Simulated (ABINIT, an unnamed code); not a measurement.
# NaHO (Cmcm): G0W0 with ABINIT, start to end, part 2 of 3

Wanted: ground state, empty states, screening and self-energy for NaHO (Cmcm).

ABINIT 10.8.3; LDA and many-body steps on it, plane waves. Known limits of the many-body steps: not at the basis limit; coarse k mesh.

So far. Step 2 (Ground state): The gap is direct, at Γ.

## (3) Bands along the symmetry lines

Level of this step: DFT, LDA, plane waves, norm-conserving pseudopotentials (ABINIT).

The cheap functional maps the bands first; the places of the edges decide which points the dearer methods must see.

Contents of run.abi:

```
acell 3*1.0 Angstrom
rprim 
  1.684293693600 -5.451258420600 0.000000000000
  1.684293693600 5.451258420600 0.000000000000
  0.000000000000 0.000000000000 3.353144600000
ntypat 3
znucl 11 1 8
natom 6
typat 1 1 2 2 3 3
xred 
  0.339311000000 0.660689000000 0.250000000000
  0.660689000000 0.339311000000 0.750000000000
  0.041956340000 0.958043660000 0.250000000000
  0.958043660000 0.041956340000 0.750000000000
  0.869525650000 0.130474350000 0.750000000000
  0.130474350000 0.869525650000 0.250000000000
pp_dirpath "pseudos"
pseudos "Na.upf, H.upf, O.upf"
ecut 38
iscf -2
irdden 1
kptopt 0
nkpt 92
kpt 
  0.00000000 0.00000000 0.00000000
  -0.06250000 0.06250000 0.00000000
  -0.12500000 0.12500000 0.00000000
  -0.18750000 0.18750000 0.00000000
  -0.25000000 0.25000000 0.00000000
  -0.31250000 0.31250000 0.00000000
  -0.37500000 0.37500000 0.00000000
  -0.43750000 0.43750000 0.00000000
  -0.50000000 0.50000000 0.00000000
  -0.47173327 0.52826673 0.00000000
  -0.44346653 0.55653347 0.00000000
  -0.41519980 0.58480020 0.00000000
  -0.38693307 0.61306693 0.00000000
  -0.35866634 0.64133366 0.00000000
  -0.33039960 0.66960040 0.00000000
  -0.30213287 0.69786713 0.00000000
  -0.27386614 0.72613386 0.00000000
  0.27386614 0.27386614 0.00000000
  0.23963287 0.23963287 0.00000000
  0.20539960 0.20539960 0.00000000
  0.17116634 0.17116634 0.00000000
  0.13693307 0.13693307 0.00000000
  0.10269980 0.10269980 0.00000000
  0.06846653 0.06846653 0.00000000
  0.03423327 0.03423327 0.00000000
  0.00000000 0.00000000 0.00000000
  0.00000000 0.00000000 0.06250000
  0.00000000 0.00000000 0.12500000
  0.00000000 0.00000000 0.18750000
  0.00000000 0.00000000 0.25000000
  0.00000000 0.00000000 0.31250000
  0.00000000 0.00000000 0.37500000
  0.00000000 0.00000000 0.43750000
  0.00000000 0.00000000 0.50000000
  0.03423327 0.03423327 0.50000000
  0.06846653 0.06846653 0.50000000
  0.10269980 0.10269980 0.50000000
  0.13693307 0.13693307 0.50000000
  0.17116634 0.17116634 0.50000000
  0.20539960 0.20539960 0.50000000
  0.23963287 0.23963287 0.50000000
  0.27386614 0.27386614 0.50000000
  -0.27386614 0.72613386 0.50000000
  -0.30213287 0.69786713 0.50000000
  -0.33039960 0.66960040 0.50000000
  -0.35866634 0.64133366 0.50000000
  -0.38693307 0.61306693 0.50000000
  -0.41519980 0.58480020 0.50000000
  -0.44346653 0.55653347 0.50000000
  -0.47173327 0.52826673 0.50000000
  -0.50000000 0.50000000 0.50000000
  -0.50000000 0.50000000 0.43750000
  -0.50000000 0.50000000 0.37500000
  -0.50000000 0.50000000 0.31250000
  -0.50000000 0.50000000 0.25000000
  -0.50000000 0.50000000 0.18750000
  -0.50000000 0.50000000 0.12500000
  -0.50000000 0.50000000 0.06250000
  -0.50000000 0.50000000 0.00000000
  0.00000000 0.00000000 0.00000000
  0.00000000 0.06250000 0.00000000
  0.00000000 0.12500000 0.00000000
  0.00000000 0.18750000 0.00000000
  0.00000000 0.25000000 0.00000000
  0.00000000 0.31250000 0.00000000
  0.00000000 0.37500000 0.00000000
  0.00000000 0.43750000 0.00000000
  0.00000000 0.50000000 0.00000000
  0.00000000 0.50000000 0.06250000
  0.00000000 0.50000000 0.12500000
  0.00000000 0.50000000 0.18750000
  0.00000000 0.50000000 0.25000000
  0.00000000 0.50000000 0.31250000
  0.00000000 0.50000000 0.37500000
  0.00000000 0.50000000 0.43750000
  0.00000000 0.50000000 0.50000000
  0.00000000 0.43750000 0.50000000
  0.00000000 0.37500000 0.50000000
  0.00000000 0.31250000 0.50000000
  0.00000000 0.25000000 0.50000000
  0.00000000 0.18750000 0.50000000
  0.00000000 0.12500000 0.50000000
  0.00000000 0.06250000 0.50000000
  0.00000000 0.00000000 0.50000000
  -0.06250000 0.06250000 0.50000000
  -0.12500000 0.12500000 0.50000000
  -0.18750000 0.18750000 0.50000000
  -0.25000000 0.25000000 0.50000000
  -0.31250000 0.31250000 0.50000000
  -0.37500000 0.37500000 0.50000000
  -0.43750000 0.43750000 0.50000000
  -0.50000000 0.50000000 0.50000000
istwfk *1
nband 23
nbdbuf 2
tolwfr 1e-08
nstep 40
prtwf 0
prtvol 0
indata_prefix "in"
outdata_prefix "out"
tmpdata_prefix "tmp"
```

Started as:

```sh
OMP_NUM_THREADS=1 mpirun -n 8 abinit run.abi > log
```

Numbers of over 12 decimals in the logs are rounded to 6 here.

The log of the run:

```text
.Version 10.8.3 of ABINIT. v10.8.2 released Aug 2026.

 Symmetries : space group Cm c m (# 63); Bravais oC (1-face-center ortho.)
[... echo of the input left out ...]
== DATASET  1 ==================================================================
-   mpi_nproc: 8, omp_nthreads: 1 (-1 if OMP is not activated)

--- !DatasetInfo
iteration_state: {dtset: 1, }
dimensions: {natom: 6, nkpt: 92, mband: 23, nsppol: 1, nspinor: 1, nspden: 1, mpw: 4676, }
cutoff_energies: {ecut:  38.0, pawecutdg:  -1.0, }
electrons: {nelect:   3.20000000E+01, charge:   0.00000000E+00, occopt:   1.00000000E+00, tsmear:   1.00000000E-02, }

 Real(R)+Recip(G) space primitive vectors, cartesian coordinates (Bohr,Bohr^-1):
 R(1)=  3.1828538-10.3013855  0.0000000  G(1)=  0.1570917 -0.0485372  0.0000000
 R(2)=  3.1828538 10.3013855  0.0000000  G(2)=  0.1570917  0.0485372  0.0000000
 R(3)=  0.0000000  0.0000000  6.3365250  G(3)=  0.0000000  0.0000000  0.1578152
 Unit cell volume ucvol=  4.1552147E+02 bohr^3
 Angles (23,13,12)=  9.00000000E+01  9.00000000E+01  1.45660487E+02 degrees

 getcut: wavevector=  0.0000  0.0000  0.0000  ngfft=  60  60  36
         ecut(hartree)=     38.000   => boxcut(ratio)=   2.00558

--- Pseudopotential description ------------------------------------------------
- Na Generated using ONCVPSP code by D. R. Hamann
- 11.00000   9.00000  180309                  znucl, zion, pspdat
12 -1012 1 -1 1968                            pspcod,pspxc,lmax,lloc,mmax
     nproj     2     2     0
  pspatm : epsatm=    9.37365322
         --- l  ekb(1:nproj) -->
             0    2.664741   -0.674314
             1   -6.796556   -2.419774
 pspatm: atomic psp has been read  and splines computed

- H Generated using ONCVPSP code by D. R. Hamann
-  1.00000   1.00000  180309                  znucl, zion, pspdat
12 -1012 1 -1 1180                            pspcod,pspxc,lmax,lloc,mmax
     nproj     2     1     0
  pspatm : epsatm=    0.35439867
         --- l  ekb(1:nproj) -->
             0   -1.665338   -0.519510
             1   -0.275071
 pspatm: atomic psp has been read  and splines computed

- O Generated using ONCVPSP code by D. R. Hamann
-  8.00000   6.00000  201201                  znucl, zion, pspdat
12 -1012 2 -1 926                             pspcod,pspxc,lmax,lloc,mmax
     nproj     2     2     1
  pspatm : epsatm=    6.27558587
         --- l  ekb(1:nproj) -->
[...]
2   -1.033686
 pspatm: atomic psp has been read  and splines computed

--------------------------------------------------------------------------------

================================================================================
 prteigrs : about to open file out_EIG
 Non-SCF case, kpt    1 (  0.00000  0.00000  0.00000), residuals and eigenvalues=
  8.01E-09  6.09E-09  4.18E-09  5.25E-09  3.50E-09  3.38E-09  2.78E-09  3.27E-09
[...]
-6.6983E-02 -6.6983E-02 -2.1480E-02 -2.1480E-02  2.1608E-01  2.1608E-01
  3.3833E-01  3.3833E-01  4.4173E-01  4.4173E-01  5.7599E-01

--- !ResultsGS
iteration_state: {dtset: 1, }
comment   : Summary of ground state results
lattice_vectors:
- [  3.1828538, -10.3013855,   0.0000000, ]
- [  3.1828538,  10.3013855,   0.0000000, ]
- [  0.0000000,   0.0000000,   6.3365250, ]
lattice_lengths: [  10.78189,   10.78189,    6.33652, ]
lattice_angles: [ 90.000,  90.000, 145.660, ] # degrees, (23, 13, 12)
lattice_volume:   4.1552147E+02
convergence: {deltae:  0.000E+00, res2:  0.000E+00, residm:  9.982E-09, diffor:  0.000E+00, }
etotal    :  -1.25528939E+02
entropy   :   0.00000000E+00
fermie    :  -1.35398791E-02
cartesian_stress_tensor: null
pressure_GPa: null
xred      :
- [  3.3931E-01,   6.6069E-01,   2.5000E-01, Na]
- [  6.6069E-01,   3.3931E-01,   7.5000E-01, Na]
- [  4.1956E-02,   9.5804E-01,   2.5000E-01,  H]
- [  9.5804E-01,   4.1956E-02,   7.5000E-01,  H]
- [  8.6953E-01,   1.3047E-01,   7.5000E-01,  O]
- [  1.3047E-01,   8.6953E-01,   2.5000E-01,  O]
cartesian_forces: null
force_length_stats: {min: null, max: null, mean: null, }

 Integrated electronic density in atomic spheres:
 ------------------------------------------------
 Atom  Sphere_radius  Integrated_density
[...]
================================================================================

 ----iterations are completed or convergence reached----

 Mean square residual over all n,k,spin=   41.159E-10; max=  99.819E-10
 reduced coordinates (array xred) for    6 atoms
[...]
0.869525650000      0.130474350000      0.750000000000
       0.130474350000      0.869525650000      0.250000000000

 cartesian coordinates (angstrom) at end:
    1      1.684294     1.751915     0.838286
    2      1.684294    -1.751915     2.514858
    3      1.684294     4.993829     0.838286
    4      1.684294    -4.993829     2.514858
    5      1.684294    -4.028760     2.514858
    6      1.684294     4.028760     0.838286
 length scales=  1.889726125908  1.889726125908  1.889726125908 bohr
              =  1.000000000000  1.000000000000  1.000000000000 angstroms
 prteigrs : about to open file out_EIG
 Eigenvalues (hartree) for nkpt=  92  k points:
 kpt#   1, nband= 23, wtk=  1.00000, kpt=  0.0000  0.0000  0.0000 (reduced coord)
[...]
kpt#   2, nband= 23, wtk=  1.00000, kpt= -0.0625  0.0625  0.0000 (reduced coord)
[...]
kpt#   3, nband= 23, wtk=  1.00000, kpt= -0.1250  0.1250  0.0000 (reduced coord)
[...]
kpt#  91, nband= 23, wtk=  1.00000, kpt= -0.4375  0.4375  0.5000 (reduced coord)
[...]
0.21651    0.21651    0.33840    0.33840    0.44167    0.44167    0.57509
 kpt#  92, nband= 23, wtk=  1.00000, kpt= -0.5000  0.5000  0.5000 (reduced coord)
  -1.78763   -1.78763   -0.78401   -0.78401   -0.77773   -0.77773   -0.77593   -0.77593
  -0.62407   -0.62407   -0.18450   -0.18450   -0.06698   -0.06698   -0.02148   -0.02148
   0.21608    0.21608    0.33833    0.33833    0.44173    0.44173    0.57599

== END DATASET(S) ==============================================================
================================================================================

 -outvars: echo values of variables after computation  --------
            nband          23
             nkpt          92
          spgroup          63
 [... the other variables as echoed above ...]

 Calculation completed.
```

Numbers from this step:

* gap: 2.901 eV
* k of the valence top: 0, 0, 0
* k of the conduction bottom: 0, 0, 0
* least direct gap: 2.901 eV

The gap is 2.901 eV, as in the run before at this level.

The electronic bands at the labelled points (eV, zero at the top of the highest filled band):

```tsv
point	band 13	band 14	band 15	band 16	band 17	band 18	band 19	band 20
Γ	-0.48	-0.26	-0.20	0.00	2.90	8.56	8.71	10.93
Y	-0.42	-0.33	-0.17	-0.03	4.04	6.50	10.08	10.31
C0	-1.94	-1.32	-0.37	-0.11	5.91	7.02	8.79	10.28
jump to Σ0	-1.94	-1.32	-0.37	-0.11	5.91	7.02	8.79	10.28
Γ	-0.48	-0.26	-0.20	0.00	2.90	8.56	8.71	10.93
Z	-1.79	-1.79	-0.22	-0.22	6.57	6.57	9.61	9.61
A0	-1.40	-1.40	-1.05	-1.05	8.36	8.36	8.44	8.44
jump to E0	-1.40	-1.40	-1.05	-1.05	8.36	8.36	8.44	8.44
T	-1.45	-1.45	-0.22	-0.22	6.25	6.25	9.57	9.57
Y	-0.42	-0.33	-0.17	-0.03	4.04	6.50	10.08	10.31
jump to Γ	-0.48	-0.26	-0.20	0.00	2.90	8.56	8.71	10.93
S	-1.94	-1.39	-0.38	-0.10	6.15	6.60	9.16	10.09
R	-1.43	-1.43	-1.05	-1.05	8.30	8.30	8.56	8.56
Z	-1.79	-1.79	-0.22	-0.22	6.57	6.57	9.61	9.61
T	-1.45	-1.45	-0.22	-0.22	6.25	6.25	9.57	9.57
```

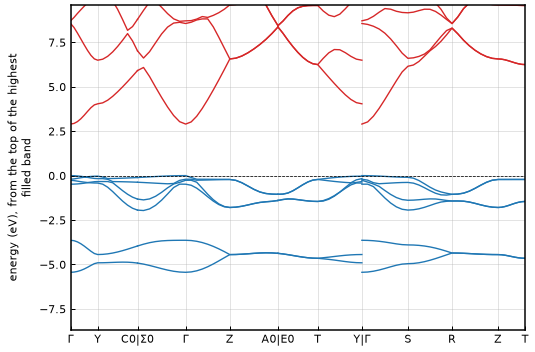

Electronic bands along the path; lines of filled and empty bands in two colours.

## (4) Empty states on the mesh, 4×4×4 mesh, 207 bands

The sums over transitions need many empty states on a uniform mesh; this step solves for them.

Contents of run.abi:

```
acell 3*1.0 Angstrom
rprim 
  1.684293693600 -5.451258420600 0.000000000000
  1.684293693600 5.451258420600 0.000000000000
  0.000000000000 0.000000000000 3.353144600000
ntypat 3
znucl 11 1 8
natom 6
typat 1 1 2 2 3 3
xred 
  0.339311000000 0.660689000000 0.250000000000
  0.660689000000 0.339311000000 0.750000000000
  0.041956340000 0.958043660000 0.250000000000
  0.958043660000 0.041956340000 0.750000000000
  0.869525650000 0.130474350000 0.750000000000
  0.130474350000 0.869525650000 0.250000000000
pp_dirpath "pseudos"
pseudos "Na.upf, H.upf, O.upf"
ecut 38
ngkpt 4 4 4
nshiftk 1
shiftk 0 0 0
kptopt 1
chksymbreak 0
irdden 1
istwfk *1
nband 207
prtvol 0
optdriver 6
gwr_task "HDIAGO"
paral_kgb 0
occopt 1
indata_prefix "in"
outdata_prefix "out"
tmpdata_prefix "tmp"
```

The log of the run:

```text
[banner, memory and clock lines left out]
.Version 10.8.3 of ABINIT. v10.8.2 released Aug 2026.

 Symmetries : space group Cm c m (# 63); Bravais oC (1-face-center ortho.)
[... echo of the input left out ...]
== DATASET  1 ==================================================================
-   mpi_nproc: 8, omp_nthreads: 1 (-1 if OMP is not activated)

--- !DatasetInfo
iteration_state: {dtset: 1, }
dimensions: {natom: 6, nkpt: 21, mband: 207, nsppol: 1, nspinor: 1, nspden: 1, mpw: 4672, }
cutoff_energies: {ecut:  38.0, pawecutdg:  -1.0, }
electrons: {nelect:   3.20000000E+01, charge:   0.00000000E+00, occopt:   1.00000000E+00, tsmear:   1.00000000E-02, }

.Using double precision arithmetic; gwpc =  8

- Reading GS density from: in_DEN

--- Pseudopotential description ------------------------------------------------
- Na Generated using ONCVPSP code by D. R. Hamann
- 11.00000   9.00000  180309                  znucl, zion, pspdat
12 -1012 1 -1 1968                            pspcod,pspxc,lmax,lloc,mmax
     nproj     2     2     0
  pspatm : epsatm=    9.37365322
         --- l  ekb(1:nproj) -->
             0    2.664741   -0.674314
             1   -6.796556   -2.419774
 pspatm: atomic psp has been read  and splines computed

- H Generated using ONCVPSP code by D. R. Hamann
-  1.00000   1.00000  180309                  znucl, zion, pspdat
12 -1012 1 -1 1180                            pspcod,pspxc,lmax,lloc,mmax
     nproj     2     1     0
  pspatm : epsatm=    0.35439867
         --- l  ekb(1:nproj) -->
             0   -1.665338   -0.519510
             1   -0.275071
 pspatm: atomic psp has been read  and splines computed

- O Generated using ONCVPSP code by D. R. Hamann
-  8.00000   6.00000  201201                  znucl, zion, pspdat
12 -1012 2 -1 926                             pspcod,pspxc,lmax,lloc,mmax
     nproj     2     2     1
  pspatm : epsatm=    6.27558587
         --- l  ekb(1:nproj) -->
             0    6.026028    0.816167
             1   -4.798959   -1.172522
             2   -1.033686
 pspatm: atomic psp has been read  and splines computed

   1.02423282E+03                                ecore*ucvol(ha*bohr**3)

 Total charge density [el/Bohr^3]
)     Maximum=    2.6929E+00  at reduced coord.    0.7000    0.3667    0.8056
)     Minimum=    1.8828E-03  at reduced coord.    0.4833    0.5000    0.0833
   Integrated=    3.2000E+01

 === KS gaps after direct diagonalization ===
 Direct band gap semiconductor
 Fundamental gap:     2.901 (eV)
   VBM:    -0.368 (eV) at k: [ 0.0000E+00,  0.0000E+00,  0.0000E+00]
   CBM:     2.532 (eV) at k: [ 0.0000E+00,  0.0000E+00,  0.0000E+00]
 Direct gap:         2.901 (eV) at k: [ 0.0000E+00,  0.0000E+00,  0.0000E+00]

== END DATASET(S) ==============================================================

 -outvars: echo values of variables after computation  --------
           etotal      0.0000000000E+00
            nband         207
             nkpt          21
          spgroup          63
 [... the other variables as echoed above ...]

 Calculation completed.
```

Numbers from this step:

- gap: 2.901 eV
- k of the valence top: 0, 0, 0
- k of the conduction bottom: 0, 0, 0
- least direct gap: 2.901 eV
- k points computed: 21
- lowest point of the top converged band, above the valence top: 111.7697 eV

On this mesh the gap is 2.901 eV.

## (5) Screening, 4×4×4 mesh, 199 bands, screening to 217.7 eV

The RPA dielectric matrix is built and inverted for each q.

This step: RPA screening on LDA, plane waves, norm-conserving pseudopotentials.

run.abi, as its differences from that of step 4:

```diff
@@ -24,10 +24,11 @@
 chksymbreak 0
-irdden 1
 istwfk *1
-nband 207
-prtvol 0
-optdriver 6
-gwr_task "HDIAGO"
-paral_kgb 0
 occopt 1
+irdwfk 1
+optdriver 3
+nband 199
+ecuteps 8
+inclvkb 2
+awtr 1
+symchi 1
 indata_prefix "in"
@@ -35 +36,2 @@
 tmpdata_prefix "tmp"
+fftgw 31
```

The log of the run:

```text
.Version 10.8.3 of ABINIT. v10.8.2 released Aug 2026.

 Symmetries : space group Cm c m (# 63); Bravais oC (1-face-center ortho.)
[... echo of the input left out ...]
== DATASET  1 ==================================================================
-   mpi_nproc: 8, omp_nthreads: 1 (-1 if OMP is not activated)

--- !DatasetInfo
iteration_state: {dtset: 1, }
dimensions: {natom: 6, nkpt: 21, mband: 199, nsppol: 1, nspinor: 1, nspden: 1, mpw: 4672, }
cutoff_energies: {ecut:  38.0, pawecutdg:  -1.0, }
electrons: {nelect:   3.20000000E+01, charge:   0.00000000E+00, occopt:   1.00000000E+00, tsmear:   1.00000000E-02, }

 SCREENING: Calculation of the susceptibility and dielectric matrices

 Based on a program developped by R.W. Godby, V. Olevano, G. Onida, and L. Reining.
 Incorporated in ABINIT by V. Olevano, G.-M. Rignanese, and M. Torrent.
.Using double precision arithmetic ; gwpc =  8

[... cell and pseudopotentials left out ...]
--------------------------------------------------------------------------------

 ==== K-mesh for the wavefunctions ====
 Number of points in the irreducible wedge :    21
[... list of points left out ...]
 Together with  8 symmetry operations and time-reversal symmetry
 yields    64 points in the full Brillouin Zone.

 ==== Q-mesh for the screening function ====
 Number of points in the irreducible wedge :    21
[... list of points left out ...]
 Together with  8 symmetry operations and time-reversal symmetry
 yields    64 points in the full Brillouin Zone.

 setmesh: FFT mesh size selected  =    36x   36x   36
          total number of points  =        46656

 vcoul_init : cutoff-mode = AUXILIARY_FUNCTION
 q-points for optical limit:   1
     1)      0.000010    0.000020    0.000030

- screening: taking advantage of time-reversal symmetry
- Maximum band index for partially occupied states nbvw = 16
- Remaining bands to be divided among processors   nbcw = 183
- Number of bands treated by each node ~22

 Number of electrons calculated from density =   32.0000; Expected =   32.0000
 average of density, n =  0.077012
 r_s =    1.4581
 omega_plasma =   26.7691 [eV]

 calculating chi0 at frequencies [eV] :
  1    0.000000E+00    0.000000E+00
  2    0.000000E+00    2.676911E+01

--------------------------------------------------------------------------------
  q-point number  1        q = ( 0.000000, 0.000000, 0.000000) [r.l.u.]
--------------------------------------------------------------------------------
[... chi0 elements left out ...]
 For q-point:  0.000010 0.000020 0.000030
  dielectric constant =   2.4548
  dielectric constant without local fields =   2.6339

  Average fulfillment of the sum rule on Im[epsilon] for q-point    1 :     69.59  [%]
[... wings left out ...]
  q-point number  2        q = ( 0.250000, 0.000000, 0.000000) [r.l.u.]
--------------------------------------------------------------------------------
[... chi0 elements left out ...]
  Average fulfillment of the sum rule on Im[epsilon] for q-point    2 :     76.01  [%]

 [... 19 further q-points ...]
```

This step gave:

```
ε∞ with local fields, on this mesh, along the program's q direction : 2.455
the same without local fields                                       : 2.634
plasma frequency                                                    : 26.77 eV
plane waves in the screening matrix                                 : 425
```

Local fields lower ε∞ by 7 %. On a Γ-centred mesh this coarse the value itself is usually too large, while a short band sum pulls it down.

(Part 2 of 3 ends here.)

[Paths, hosts, dates, memory and timing lines, banners, echoed tables and standing remarks are left out of the program output.]

[Logs are printed without paths, hosts, clocks, repeated set-up lines and the standing remarks that a program may print on its own settings, such as how far it seeks lower states.]

[Runs of the session that timed out or met a known fault of the program may be left out.]

[Hosts, paths, dates, database ids (printed as entryN), source tags and the programs' standing remarks are cut or masked in the printed files.]

[G0W0 gaps are taken among the corrected bands and points alone; a level outside them can change the order at an edge.]

[Where the unnamed code stands beside ABINIT at settings called matched, ABINIT's density can come from a denser mesh and the files from another edition; pairs whose starting gaps differed by over 0.03 eV were left out, so agreement reads better than it is.]
